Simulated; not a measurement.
# C3H5N: a spread of methods and bases, part 2 of 2

Gaussian basis; the settings change from run to run. Earlier steps stand in the parts before.

## 9. B3LYP/cc-pVTZ

This run has finite nuclei.

Input file in.yaml:

```yaml
crystal:
  periodic: [false, false, false]
  atoms:
    - {symbol: N, position_ang: [-0.340008, 1.296031, -0.820657]}
    - {symbol: C, position_ang: [0.110311, 0.187430, -0.193387]}
    - {symbol: C, position_ang: [1.010649, -0.710298, 0.053078]}
    - {symbol: C, position_ang: [-0.351995, -0.928458, 0.661700]}
    - {symbol: H, position_ang: [0.349537, 1.928326, -1.192433]}
    - {symbol: H, position_ang: [-1.148512, 1.741372, -0.422177]}
    - {symbol: H, position_ang: [1.994139, -1.121123, -0.077632]}
    - {symbol: H, position_ang: [-0.509442, -0.757361, 1.730805]}
    - {symbol: H, position_ang: [-1.026278, -1.682218, 0.243702]}
basis:
  gaussian: {orbitals: cc-pVTZ, nuclear_model: gaussian}
hamiltonian: {xc: {name: B3LYP}}
```

The run is started by

```bash
$ dft run in.yaml --threads 2 --pin off --events-out ev --progress --plain --max-ram 4352MiB
```

Log:

```text
Functional definition: B3LYP
  name "B3LYP"
  cite "Stephens, Devlin, Chabalowski & Frisch, J. Phys. Chem. 98, 11623 (1994) doi:10.1021/j100096a001"
  cite "Becke, Phys. Rev. A 38, 3098 (1988) doi:10.1103/PhysRevA.38.3098"
  cite "Lee, Yang & Parr, Phys. Rev. B 37, 785 (1988) doi:10.1103/PhysRevB.37.785"
  cite "Vosko, Wilk & Nusair, Can. J. Phys. 58, 1200 (1980) doi:10.1139/p80-159"
  parameter a0 = 0.2
  parameter ax = 0.72
  parameter ac = 0.81
  exchange = (1 - a0 - ax)*slater_x + ax*b88_x + a0*exact_x
  correlation = (1 - ac)*vwn_rpa_c + ac*lyp_c
967 factors; their error is unknown
mean field evaluation 1: about -4672.3277 eV, gradient 6.6e1 eV
mean field evaluation 2: about -4667.0185 eV, gradient 8.0e1 eV
mean field evaluation 4: about -4681.7164 eV, gradient 5.5e0 eV
mean field evaluation 8: about -4681.7766 eV, gradient 2.9e-1 eV
mean field evaluation 16: about -4681.7767 eV, gradient 1.8e-5 eV
mean field -4681.77669863 eV, -172.0521202524 hartree, gradient 1.8e-5 eV, S^2 0.000000; 0 other end points of the search recorded, 0 dependent functions left out
reference -4681.77694130 eV, -172.0521291704 hartree; 15, 15 occupied and 175, 175 virtual orbitals, 967 factors
Total energy: -4681.77694130 eV, -172.0521291704 hartree
```

Run time: 2.3 s. Hardware: 2 threads of Arm Neoverse V2, shared host; peak memory 0.36 GiB.

## 10. wPBEh/def2-TZVPD

Changes to in.yaml since step 9:

```diff
@@ -13,3 +13,4 @@
 basis:
-  gaussian: {orbitals: cc-pVTZ, nuclear_model: gaussian}
-hamiltonian: {xc: {name: B3LYP}}
+  gaussian: {orbitals: def2-TZVPD}
+hamiltonian: {xc: {name: wPBEh}}
+output: {forces: true}
```

Same command.

Log:

```text
Functional definition: wPBEh
  name "wPBEh"
  cite "Heyd, Scuseria & Ernzerhof, J. Chem. Phys. 118, 8207 (2003) doi:10.1063/1.1564060"
  cite "Krukau, Vydrov, Izmaylov & Scuseria, J. Chem. Phys. 125, 224106 (2006) doi:10.1063/1.2404663"
  cite "Heyd & Scuseria, J. Chem. Phys. 120, 7274 (2004) doi:10.1063/1.1668634"
  cite "Ernzerhof & Perdew, J. Chem. Phys. 109, 3313 (1998) doi:10.1063/1.476928"
  cite "Perdew, Burke & Ernzerhof, Phys. Rev. Lett. 77, 3865 (1996) doi:10.1103/PhysRevLett.77.3865"
  parent pbe
  parameter a = 0.25
  parameter omega = 0.11/bohr
  exchange = wpbe_x - a*pbe_x_sr(omega) + a*exact_x_sr(omega)
  correlation = pbe_c
956 factors; their error is unknown
139 factors; integrals over basis functions are off by at most 3.6e-7 eV
mean field evaluation 1: about -4667.1940 eV, gradient 6.5e1 eV
mean field evaluation 2: about -4659.9377 eV, gradient 8.3e1 eV
mean field evaluation 4: about -4676.5220 eV, gradient 6.6e0 eV
mean field evaluation 8: about -4676.6204 eV, gradient 5.4e-1 eV
mean field evaluation 16: about -4676.6208 eV, gradient 2.4e-5 eV
mean field -4676.62084662 eV, -171.8626461858 hartree, gradient 2.4e-5 eV, S^2 0.000000; 0 other end points of the search recorded, 0 dependent functions left out
the calculation of the forces begins
reference -4676.62088817 eV, -171.8626477129 hartree; 15, 15 occupied and 178, 178 virtual orbitals, 956 factors
Total energy: -4676.62088817 eV, -171.8626477129 hartree
Atom 0 at    -0.340008     1.296031    -0.820657 Å, force     0.011176     0.000712     0.010401 eV/Å
Atom 1 at     0.110311     0.187430    -0.193387 Å, force     0.012071    -0.050200     0.017374 eV/Å
Atom 2 at     1.010649    -0.710298     0.053078 Å, force    -0.017812     0.015469    -0.004051 eV/Å
Atom 3 at    -0.351995    -0.928458     0.661700 Å, force     0.004542     0.009984    -0.004184 eV/Å
Atom 4 at     0.349537     1.928326    -1.192433 Å, force    -0.006946     0.013808    -0.006701 eV/Å
Atom 5 at    -1.148512     1.741372    -0.422177 Å, force    -0.005939     0.011122    -0.009850 eV/Å
Atom 6 at     1.994139    -1.121123    -0.077632 Å, force    -0.002627    -0.000852    -0.000208 eV/Å
Atom 7 at    -0.509442    -0.757361     1.730805 Å, force     0.000317    -0.002632    -0.007353 eV/Å
Atom 8 at    -1.026278    -1.682218     0.243702 Å, force     0.005215     0.002590     0.004572 eV/Å
Dipole moment:    -0.026418     0.405807    -0.064211 e Å
```

It took 3.9 s on 2 threads of Arm Neoverse V2, shared host; peak memory 0.38 GiB.

Largest force 0.054 eV/Å, dipole 1.98 D.

## 11. All runs side by side

```
                 level  charge  multiplicity              geometry  functions  energy (eV)   time
    wB97X-V/cc-pVTZ-DK       0             1               relaxed        190    -4682.203  8.5 s
B2GP-PLYP/ANO-RCC-VTZP       0             1                shaken        190    -4669.000   27 s
     r2SCAN/def2-TZVPD       0             1               relaxed        193    -4678.979  7.5 s
      B97/x2c-TZVPPall       0             1               relaxed        194    -4682.206  6.5 s
     LC-wPBE/def2-TZVP       0             1  shaken, point charge        154    -4660.897   50 s
           CCSD/6-31G*       0             3               relaxed         70    -4660.242    6 s
      BLYP/aug-cc-pVDZ       0             1                shaken        137    -4676.766  1.9 s
         B3LYP/cc-pVTZ       0             1               relaxed        190    -4681.777  2.3 s
      wPBEh/def2-TZVPD       0             1               relaxed        193    -4676.621  3.9 s
```

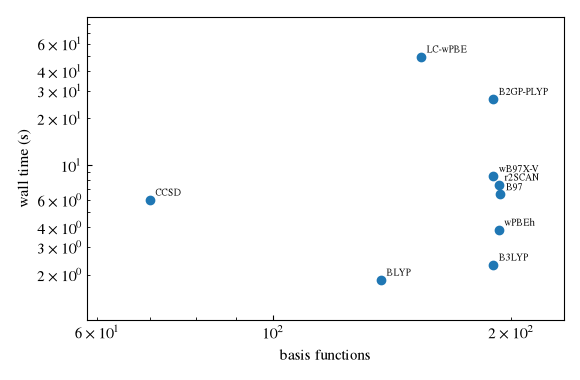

Wall time against the number of basis functions (shared host).

## 12. Summary of results

What follows sums up all 2 parts.

```
                                         quantity                    value
                                             runs                        9
                                         quickest  BLYP/aug-cc-pVDZ, 1.9 s
                                          slowest  LC-wPBE/def2-TZVP, 50 s
spread of total energies, same state and geometry                   5.6 eV
                  dipole, same state and geometry           1.98 to 2.06 D
```

What this shows: LC-wPBE/def2-TZVP took 27 times as long as BLYP/aug-cc-pVDZ. The jobs differ in tasks and options as well as level. Total energies at one charge and spin differ by 6 eV between levels, so only differences within one level mean anything. At the PBE0-D4/def2-TZVP geometry and in the same state, runs without warnings or point charges leave forces up to 0.70 eV/Å (B97/x2c-TZVPPall), against 35.9 eV/Å where the atoms were moved.
